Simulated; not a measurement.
# Neighbours in Tl₂SnCl₆, shell by shell

Tl₂SnCl₆ in the cubic space group Fm3̄m; a = 10.275 Å. This is the relaxed structure, by PBE.

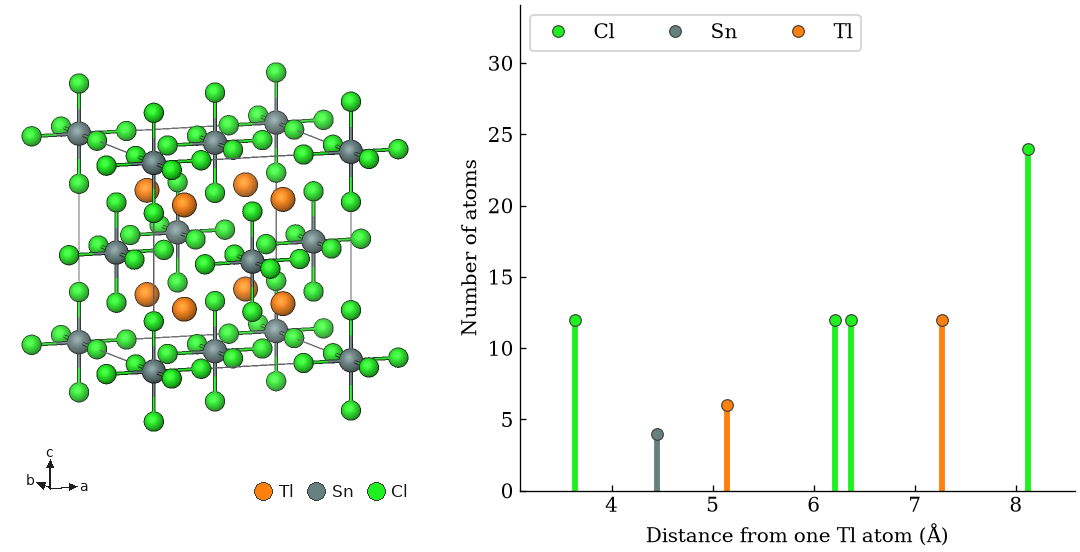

Counting outward from one Tl, the atoms come in shells: 12 Cl at 3.63 Å, 4 Sn at 4.45 Å, 6 Tl at 5.14 Å and 12 Cl at 6.21 Å. A pair distribution function has its peaks at these distances, each broadened by the atoms' motion. The nearest other Tl atoms lie 5.14 Å away, 1.41 times as far as the first shell.

```
distance (Å)  element  atoms
       3.634       Cl     12
       4.449       Sn      4
       5.137       Tl      6
       6.212       Cl     12
       6.373       Cl     12
       7.265       Tl     12
       8.124       Cl     24
```

The structure is taken as given: this run doesn't tell whether it is the form that the compound takes at room conditions.

The run (cell relaxation, PBE, Tl2SnCl6, 9 atoms, k-mesh 5×5×5, cutoff 420 eV) took 36 s on 1 thread of Arm Neoverse V2, shared host.
